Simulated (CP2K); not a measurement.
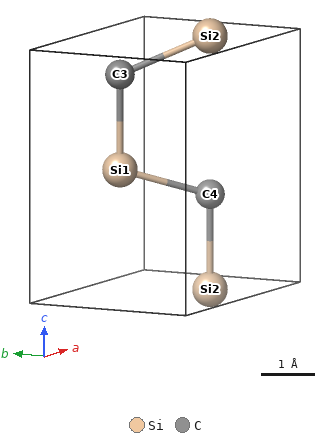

*The starting structure (ball-and-stick view of the cell of the calculation, seen at an oblique angle; atoms are numbered from 1 in the order of the input).*

Near neighbours in the crystal (not all of them lie inside the picture): Si has 4 C at 1.88 to 1.90 Å; C has 4 Si at 1.88 to 1.90 Å.

## Geometry relaxation, with input and output: SiC (part 1 of 4)

System: SiC (P6₃mc, 4 atoms in the cell).
Method: DFTB (no charge self-consistency), tables shipped with the program (CP2K 2026.2).

The structure derives from a Materials Project entry. The geometry comes from this level: r2SCAN.

Input
```
&GLOBAL
 PROJECT run
 RUN_TYPE CELL_OPT
 PRINT_LEVEL LOW
&END GLOBAL
&MOTION
 &CELL_OPT
  OPTIMIZER BFGS
  KEEP_SPACE_GROUP T
  KEEP_SYMMETRY F
  EXTERNAL_PRESSURE [bar] 0.0
  PRESSURE_TOLERANCE [bar] 300
  MAX_FORCE 3e-4
  MAX_ITER 30
 &END CELL_OPT
 &PRINT
  &CELL
  &END CELL
  &FORCES
  &END FORCES
  &STRESS
  &END STRESS
 &END PRINT
&END MOTION
&FORCE_EVAL
 METHOD QS
 STRESS_TENSOR ANALYTICAL
 &DFT
  &QS
   METHOD DFTB
   &DFTB
    SELF_CONSISTENT F
    &PARAMETER
     PARAM_FILE_PATH DFTB/nonscc
     PARAM_FILE_NAME nonscc_parameter
    &END PARAMETER
   &END DFTB
  &END QS
  &POISSON
   &EWALD
    EWALD_TYPE SPME
    GMAX 25
   &END EWALD
  &END POISSON
  &KPOINTS
   SCHEME MONKHORST-PACK 5 5 5
   SYMMETRY F
   FULL_GRID F
  &END KPOINTS
  &SCF
   ADDED_MOS 10
   EPS_SCF 1e-6
   MAX_SCF 80
   &DIAGONALIZATION
   &END DIAGONALIZATION
   &MIXING
    METHOD DIRECT_P_MIXING
    ALPHA 0.3
   &END MIXING
   &SMEAR
    METHOD FERMI_DIRAC
    ELECTRONIC_TEMPERATURE [K] 232
   &END SMEAR
   &PRINT
    &ITERATION_INFO
    &END ITERATION_INFO
   &END PRINT
  &END SCF
 &END DFT
 &SUBSYS
  &CELL
   A 3.07535641 0.00000000 0.00000000
   B -1.53767821 2.66333678 0.00000000
   C -0.00000000 0.00000000 5.04810873
  &END CELL
  &COORD
   SCALED
   Si 0.33333333 0.66666667 0.49959177
   Si 0.66666667 0.33333333 0.99959177
   C 0.33333333 0.66666667 0.87540823
   C 0.66666667 0.33333333 0.37540823
  &END COORD
 &END SUBSYS
 &PRINT
  &STRESS_TENSOR
  &END STRESS_TENSOR
  &FORCES
  &END FORCES
 &END PRINT
&END FORCE_EVAL
```

Command:
```bash
cp2k.psmp -i run.inp
```

Log
```
CP2K| version string:                                       CP2K version 2026.2
 CP2K|            td4 dftd4_v4_2 s_dftd3 mctc-lib tblite sirius libvori libbqb l
 CP2K|            libvdwxc hdf5 trexio greenx
 CP2K| Input file name                                                   run.inp

 GLOBAL| Force Environment number                                              1
 GLOBAL| Cholesky decomposition library                                ScaLAPACK
 GLOBAL| Direct generalized diagonalization requested                          F
 GLOBAL| Matrix multiplication library                                 ScaLAPACK

 GENERATE|  Preliminary Number of Bonds generated:                             0
 GENERATE|  Achieved consistency in connectivity generation.

              #####   #####        # ######  ####### ####### ######
             #     # #     #      #  #     # #          #    #     #
             #     # #           #   #     # #          #    #     #
             #     #  #####     #    #     # #####      #    ######
             #   # #       #   #     #     # #          #    #     #
             #    #  #     #  #      #     # #          #    #     #
              #### #  #####  #       ######  #          #    ######

                                    Version 0.2
                               J. Hutter and T. Heine

 EWALD| Summation is done by:                                               SPME
 EWALD| Alpha parameter [       ANGSTROM^-1]                              0.3500
 EWALD| Real Space Cutoff [          ANGSTROM]                            9.6398
 EWALD| G-space max. Miller index                         25        25        25
 EWALD| Spline interpolation order                                             6

 TOTAL NUMBERS AND MAXIMUM NUMBERS

  Total number of            - Atomic kinds:                                   2
                             - Atoms:                                          4
                             - Shell sets:                                     0
                             - Shells:                                        10
                             - Primitive Cartesian functions:                  0
                             - Cartesian basis functions:                     28
                             - Spherical basis functions:                     26

  Maximum angular momentum of the orbital basis functions:                     2

  LRI_AUX Basis:
  Total number of            - Shell sets:                                     0
                             - Shells:                                        10
                             - Primitive Cartesian functions:                  0
                             - Cartesian basis functions:                     28
                             - Spherical basis functions:                     26
                               Maximum angular momentum                        2

  RI_HXC Basis:
  Total number of            - Shell sets:                                     0
                             - Shells:                                        10
                             - Primitive Cartesian functions:                  0
                             - Cartesian basis functions:                     28
                             - Spherical basis functions:                     26
                               Maximum angular momentum                        2

  AUX_FIT ADMM-Basis:
  Total number of            - Shell sets:                                     0
                             - Shells:                                        10
                             - Primitive Cartesian functions:                  0
                             - Cartesian basis functions:                     28
                             - Spherical basis functions:                     26
                               Maximum angular momentum                        2

  Nuclear Basis:
  Total number of            - Quantum atomic kinds:                           0
                             - Quantum atoms:                                  0
                             - Shell sets:                                     0
                             - Shells:                                        10
                             - Primitive Cartesian functions:                  0
                             - Cartesian basis functions:                     28
                             - Spherical basis functions:                     26
                               Maximum angular momentum                        2
                        added MOs                                        10    0
                        --------------------------------------------------------
                        Smear method:                                FERMI_DIRAC
                        Electronic temperature [K]:                        232.0
                        Electronic temperature [a.u.]:                  7.35E-04
                        Accuracy threshold:                             1.00E-10
                        --------------------------------------------------------
                        No outer SCF

 CELL_OPT| Pressure tolerance [bar]:                                       300.0
 CELL_OPT| Keep volume of cell:                                               NO
 CELL_OPT| Keep angles between the cell vectors:                              NO
 CELL_OPT| Keep cell symmetry:                                                NO
 CELL_OPT| Constraint:                                                      NONE

 BFGS| Use rational function optimization for step estimation:                NO
 BFGS| Use model Hessian for initial guess:                                   NO
 BFGS| Restart Hessian:                                                       NO
 BFGS| Trust radius:                                                       0.472

 -------------------------------------------------------------------------------
 ----                   SPACE GROUP SYMMETRY INFORMATION                    ----
 -------------------------------------------------------------------------------
 SPGR| SPACE GROUP NUMBER:                                                   186
 SPGR| INTERNATIONAL SYMBOL:                                              P6_3mc
 SPGR| POINT GROUP SYMBOL:                                                   6mm
 SPGR| SCHOENFLIES SYMBOL:                                                 C6v^4
 SPGR| NUMBER OF SYMMETRY OPERATIONS:                                         12
 SPGR| NUMBER OF UNIQUE ROTATIONS:                                            12
 SPGR| NUMBER OF REDUCED SYMMETRY OPERATIONS:                                 12
 SPGR| NUMBER OF PARTICLES AND SYMMETRIZED PARTICLES:                  4       4
 SPGR| NUMBER OF ATOMS AND SYMMETRIZED ATOMS:                          4       4
 SPGR| NUMBER OF SHELLS AND SYMMETRIZED SHELLS:                        0       0

 *******************************************************************************
 ***                     STARTING   CELL   OPTIMIZATION                      ***
 ***                                   BFGS                                  ***
 *******************************************************************************

 CELL| Volume [angstrom^3]:                                            41.347594
 CELL| Vector a [angstrom]:       3.075     0.000     0.000   |a| =     3.075356
 CELL| Vector b [angstrom]:      -1.538     2.663     0.000   |b| =     3.075356
 CELL| Vector c [angstrom]:      -0.000     0.000     5.048   |c| =     5.048109
 CELL| Angle (b,c), alpha [degree]:                                    90.000000
 CELL| Angle (a,c), beta  [degree]:                                    90.000000
 CELL| Angle (a,b), gamma [degree]:                                   120.000000
 CELL| Numerically orthorhombic:                                              NO
 CELL| Periodicity                                                           XYZ

 Extrapolation method: initial_guess

 Number of electrons:                                                         16
 Number of occupied orbitals:                                                  8
 Number of molecular orbitals:                                                18

 Number of orbital functions:                                                 26
 Number of independent orbital functions:                                     26

 Diagonalization                       Time:      0.06             -5.9871676821
  Core Hamiltonian energy:                                     -6.26086414148213
  Repulsive potential energy:                                   0.27369645940809
  Dispersion energy:                                            0.00000000000000
  Electronic entropic energy:                                  -0.00000000000000
  Fermi energy:                                                -0.14859245712737

  Total energy:                                                -5.98716768207403

 ENERGY| Total FORCE_EVAL ( QS ) energy [hartree]             -5.987167682074034

 FORCES| Atomic forces [hartree/bohr]
 FORCES|   Atom     x               y               z               |f|
 FORCES|      1  3.38938061E-10  2.30548062E-10  3.98832247E-03   3.98832247E-03
 FORCES|      2 -3.41115159E-10 -2.25960347E-10  3.98832247E-03   3.98832247E-03
 FORCES|      3  3.55731733E-10  2.35791937E-10 -3.98832247E-03   3.98832247E-03
 FORCES|      4 -3.53554664E-10 -2.40379651E-10 -3.98832247E-03   3.98832247E-03
 FORCES| Sum    -2.96479751E-17  1.26578486E-19 -1.73472348E-18
 FORCES| Total atomic force                                       2.96989514E-17

 STRESS| Analytical stress tensor [bar]
 STRESS|                        x                   y                   z
 STRESS|      x        4.41535803626E+04   4.46144189047E-03  -4.84895834534E-06
 STRESS|      y        4.46144189047E-03   4.41535745935E+04  -1.78387148344E-06
 STRESS|      z       -4.84895834534E-06  -1.78387148344E-06   6.20860149417E+04
 STRESS| 1/3 Trace                                             5.01310566326E+04
 STRESS| Determinant                                           1.21039070487E+14

 STRESS| Eigenvectors and eigenvalues of the analytical stress tensor [bar]
 STRESS|                        1                   2                   3
 STRESS| Eigenvalues   4.41535721654E+04   4.41535827908E+04   6.20860149417E+04
 STRESS|      x          -0.478044800758      0.878335453269     -0.000000000270
 STRESS|      y           0.878335453269      0.478044800758     -0.000000000099
 STRESS|      z          -0.000000000042      0.000000000285      1.000000000000

 SPGR STRESS| Symmetrized stress tensor [GPa]
 SPGR STRESS|                        x                   y                   z
 SPGR STRESS|      x        4.41535774242E+00  -8.28914666441E-09  -7.74327607630E-27
 SPGR STRESS|      y       -8.28914666441E-09   4.41535775319E+00   7.73636173726E-27
 SPGR STRESS|      z       -7.74327607630E-27   7.73636173726E-27   6.20860149417E+00
 SPGR STRESS| 1/3 Trace                                             5.01310566326E+00
 SPGR STRESS| Determinant                                           1.21039070487E+02

 SPGR STRESS| Eigenvectors and eigenvalues of the symmetrized stress tensor [GPa]
 SPGR STRESS|                        1                   2                   3
 SPGR STRESS| Eigenvalues   4.41535773792E+00   4.41535775769E+00   6.20860149417E+00
 SPGR STRESS|      x           0.878872463381     -0.477056802813     -0.000000000000
 SPGR STRESS|      y           0.477056802813      0.878872463381      0.000000000000
 SPGR STRESS|      z           0.000000000000     -0.000000000000      1.000000000000

 OPT| **************************************************************************
 OPT| Step number                                                              0
 OPT| Optimization method                                                   BFGS
 OPT| Total energy [hartree]                                       -5.9871676821
 OPT| Internal pressure [bar]                                   50131.0566326090
 OPT| Used time [s]                                                        0.111
 OPT| **************************************************************************
 OPT| Estimated peak process memory [MiB]                                    195

 --------------------------
 OPTIMIZATION STEP:      1
 --------------------------

 CELL| Volume [angstrom^3]:                                            41.494127
 CELL| Vector a [angstrom]:       3.079     0.000     0.000   |a| =     3.079169
 CELL| Vector b [angstrom]:      -1.538     2.668     0.000   |b| =     3.079170
 CELL| Vector c [angstrom]:      -0.000     0.000     5.051   |c| =     5.051375
 CELL| Angle (b,c), alpha [degree]:                                    90.000000
 CELL| Angle (a,c), beta  [degree]:                                    90.000000
 CELL| Angle (a,b), gamma [degree]:                                   119.959037
 CELL| Numerically orthorhombic:                                              NO
 CELL| Periodicity                                                           XYZ

 Extrapolation method: ASPC

 Number of electrons:                                                         16
 Number of occupied orbitals:                                                  8
 Number of molecular orbitals:                                                18

 Number of orbital functions:                                                 26
 Number of independent orbital functions:                                     26

 Diagonalization                       Time:      0.06             -5.9873581081
  Core Hamiltonian energy:                                     -6.25910967635123
  Repulsive potential energy:                                   0.27175156824098
  Dispersion energy:                                            0.00000000000000
  Electronic entropic energy:                                  -0.00000000000000
  Fermi energy:                                                -0.15009342056913

  Total energy:                                                -5.98735810811025

 ENERGY| Total FORCE_EVAL ( QS ) energy [hartree]             -5.987358108110253

 FORCES| Atomic forces [hartree/bohr]
 FORCES|   Atom     x               y               z               |f|
 FORCES|      1 -1.16566982E-04  6.74106010E-05  2.17359270E-03   2.17775970E-03
 FORCES|      2  1.16566983E-04 -6.74106049E-05  2.17359271E-03   2.17775970E-03
 FORCES|      3 -1.22269776E-04  7.07085751E-05 -2.17359271E-03   2.17817696E-03
 FORCES|      4  1.22269775E-04 -7.07085712E-05 -2.17359270E-03   2.17817695E-03
 FORCES| Sum     2.66713734E-17  2.92870112E-17 -3.90312782E-18
 FORCES| Total atomic force                                       3.98035877E-17
```

The CP2K run behind this (4 atoms in its input) took 2.3 s of wall time on 2 threads of Intel Xeon Gold 6455B (Sapphire Rapids). The host was shared with other jobs.
